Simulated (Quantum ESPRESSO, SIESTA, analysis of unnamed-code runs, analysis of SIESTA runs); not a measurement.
# C_As in AlAs (F-43m): levels and formation energies (SIESTA), part 3 of 3

Question: at which Fermi levels does C_As in AlAs (F-43m) change its charge? Model: a cell of 54 host atoms with 1 As taken out and 1 C put in.

SIESTA 5.4.2; SIESTA numerical-orbital DFT, PBEsol, DZP basis, PseudoDojo 0.4.1 potentials converted to PSML; charged supercells in a uniform background, point-charge correction with alignment at far sites.

So far. Step 2 (Band edges): The gap at this level is 1.52 eV.

## Step 3: Relaxing each charge state (continued)

Level of this step: SIESTA numerical-orbital DFT, PBEsol, DZP basis, PseudoDojo 0.4.1 potentials converted to PSML; relaxation of all atoms of a defect supercell (SIESTA).

The states that were run, at 2×2×2 shifted by half a step, on 1 MPI rank of Intel Xeon Platinum 8259CL at 2.50GHz (Skylake/Cascade Lake), shared host:

| charge | moment (μB) | outcome | structures computed | largest displacement of a host atom from its site (Å) | lowest empty less highest filled level (eV) |
| --- | --- | --- | --- | --- | --- |
| −1 | 0 | converged | 9 | 0.42 | 1.77 |
| +1 | 0 | converged | 12 | 0.44 | -0.10 |
| 0 | 1 | converged | 12 | 0.43 | -0.10 |
| +1 | 2 | converged | 17 | 0.43 | -0.25 |

At charge +1 (moment 0 μB), 0 and +1 (moment 2 μB) filled and empty levels, counted over both spins and all k-points, touch or overlap: the last carrier shares a level or a band, or the held moment keeps an electron of one spin above an empty level of the other.

Against the host's sites the lattice moves most at charge +1 (0.44 Å); the smallest move among the states is 0.42 Å.

## Step 4: Corrections and levels

A charged cell interacts with its images and the background. The point-charge term, screened by the static dielectric constant, takes that out, and the potential far from the defect is aligned with the host's. Chemical potentials: Al (fcc), As (grey arsenic (A7)) and C (diamond), run alike.

By state, in eV; the first energy still holds the atoms taken out or put in:

| charge | moment (μB) | energy over the host, electrons at the valence top | point-charge term | potential shift at far sites | its spread | correction |
| --- | --- | --- | --- | --- | --- | --- |
| −1 | 0 | 2721.27 | 0.153 | 0.053 | 0.004 | 0.100 |
| 0 | 1 | 2721.34 | 0.000 | - | - | 0.000 |
| +1 | 0 | 2721.43 | 0.153 | -0.068 | 0.027 | 0.085 |
| +1 | 2 | 2721.62 | 0.153 | -0.067 | 0.026 | 0.086 |

Potentials at atomic sites for charge −1, some of the atoms; distances and the model charge refer to the site on which the defect was built:

| atom | distance from that site (Å) | potential less the host's (eV) | point-charge model (eV) |
| --- | --- | --- | --- |
| Al29 | 2.045 | 0.201 | 0.261 |
| As32 | 3.945 | 0.139 | 0.014 |
| As46 | 3.953 | 0.141 | 0.013 |
| As44 | 3.963 | 0.140 | 0.013 |
| Al17 | 4.705 | 0.049 | -0.022 |
| Al47 | 4.711 | 0.052 | -0.022 |
| As6 | 5.689 | 0.027 | -0.051 |
| Al19 | 6.198 | 0.013 | -0.043 |
| As2 | 6.971 | -0.001 | -0.052 |
| As8 | 6.975 | 0.000 | -0.052 |
| Al13 | 7.401 | -0.009 | -0.063 |

Over the charge states the far sites scatter by a standard deviation of up to 0.03 eV about the model once its mean shift is taken off, which is the uncertainty of the alignment.

Limit set by the element alone; other compounds of these elements are not counted. Chemical potentials from the elements' reference states: Al 0.00 eV, As -1.01 eV, C 0.00 eV. Formation energies (Al-rich), with the Fermi level at the valence top and at the conduction bottom (gap 1.52 eV):

| charge | at valence top (eV) | at conduction bottom (eV) | correction included (eV) |
| --- | --- | --- | --- |
| +1 | 1.94 | 3.46 | 0.09 |
| 0 | 1.76 | 1.76 | 0.00 |
| −1 | 1.79 | 0.28 | 0.10 |

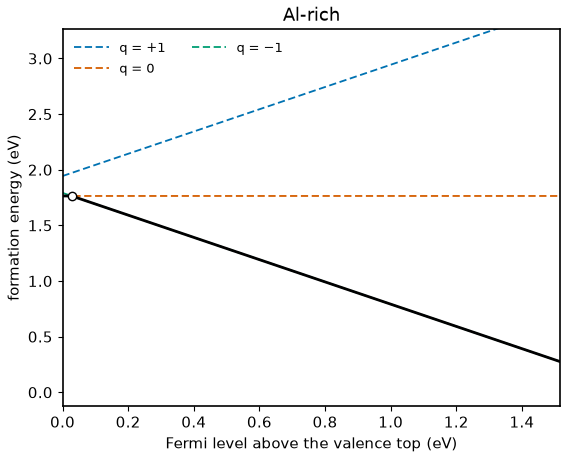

Formation energy against Fermi level; the thick line follows the lowest charge state and circles mark the transition levels.

Limit set by the element alone; other compounds of these elements are not counted. Chemical potentials from the elements' reference states: As 0.00 eV, Al -1.01 eV, C 0.00 eV. Formation energies (As-rich), with the Fermi level at the valence top and at the conduction bottom (gap 1.52 eV):

| charge | at valence top (eV) | at conduction bottom (eV) | correction included (eV) |
| --- | --- | --- | --- |
| +1 | 2.95 | 4.47 | 0.09 |
| 0 | 2.77 | 2.77 | 0.00 |
| −1 | 2.80 | 1.28 | 0.10 |

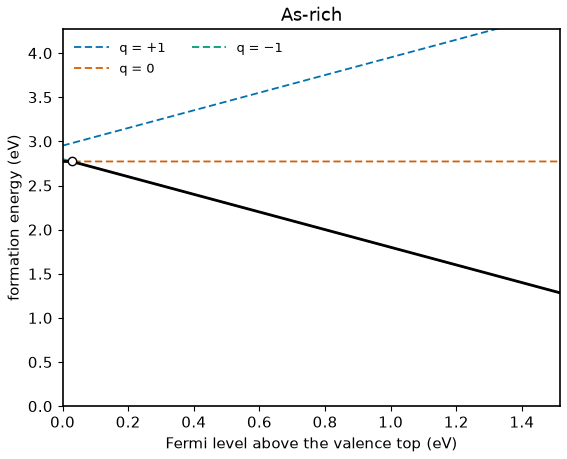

Formation energy against Fermi level; the thick line follows the lowest charge state and circles mark the transition levels.

So at this level: (+1/0) at -0.18 eV (-0.09 without the correction) and (0/−1) at 0.03 eV (-0.07 without the correction), in a gap of 1.52 eV. (+1/0) lies outside the gap, so the charge beyond is not the lowest at any Fermi level in the gap, within the error of the correction. Before or after the correction (0/−1) lies near a band edge or past it: the carrier may then sit in a band, where the correction doesn't apply, so this need not be the level of a bound state. At charge 0, 39 % of the majority spin lies within 4 Å of the centre, against 46 % for an even spread, which points to a carrier spread as in a band; the levels next to it are then no levels of a bound state.

The charge transition levels (eV, zero at the valence-band top of the host):

|  | conduction bottom | valence top |
| --- | --- | --- |
| C_As | 1.52 | 0.00 |

|  | level | energy (eV) |
| --- | --- | --- |
| C_As | (+1/0) | -0.18 |
| C_As | (0/−1) | 0.03 |

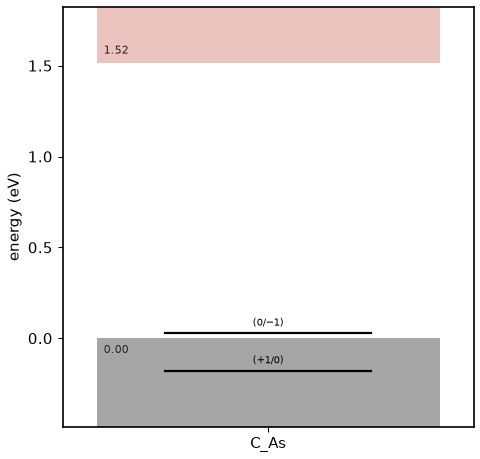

Charge transition levels. Shaded: valence and conduction bands.

## Step 5: What came out

```json
{
 "gap of the host (SIESTA, PBEsol)": "1.52 eV",
 "level (0/minus 1), SIESTA, PBEsol, DZP, 2×2×2": "0.03 eV above the valence top, near a band edge before or after the correction"
}
```

**Reading.** At the level trusted most (SIESTA, PBEsol, DZP, 2×2×2) the charge changes at 0.03 eV (0/−1) above the valence top, in a gap of 1.52 eV. Without the point-charge correction (0/−1) would lie near a band edge or past it, so the depth rests on a correction that holds for a bound carrier alone. At charge 0, 39 % of the majority spin on the atoms lies within 4 Å of the centre, against 46 % for an even spread over the atoms of the kind that holds most of it, so that carrier is spread as in a band, and the levels next to it are no levels of a bound state. (0/−1) lies within 0.15 eV of a band edge, so whether the charge beyond is stable at all is within the error of the correction. Of the charges placed (−1, 0 and +1), the lowest changes at 0.03 eV (0/−1) above the valence top, in a gap of 1.52 eV. (+1/0) and (0/−1) reach a band edge before or after the correction; the carrier may then sit in a band, where the point-charge correction doesn't apply and the value depends on how these k-points fill the band, which is not corrected here. Only the charges −1, 0 and +1 were placed; others may be stable too. Compounds of C with the host's elements are not counted; they lower the chemical potential of the dopant and raise these formation energies. Keep in mind: PBEsol makes the gap too small and tends to spread out bound carriers.

[Logs are printed without paths, hosts, clocks, repeated set-up lines and the standing remarks that a program may print on its own settings, such as how far it seeks lower states.]

[Hosts, paths, dates, database ids (printed as entryN), source tags and the programs' standing remarks are cut or masked in the printed files.]

[For some hosts the program warned that the k-mesh of the response run may be too coarse for force constants and the static dielectric constant; such warnings are not shown here.]

[Charge tables in the logs are Mulliken or Hirshfeld populations, whose sizes and signs can differ; where basis functions stand at a vacancy, SIESTA counts their charge against the missing atom's valence.]

[In relaxation paths of CP2K, step 0 can be the structure after the first move, since the trajectory file begins there, and the last row can be the final structure solved once more.]

[This study's Quantum ESPRESSO runs used version 7.5.]
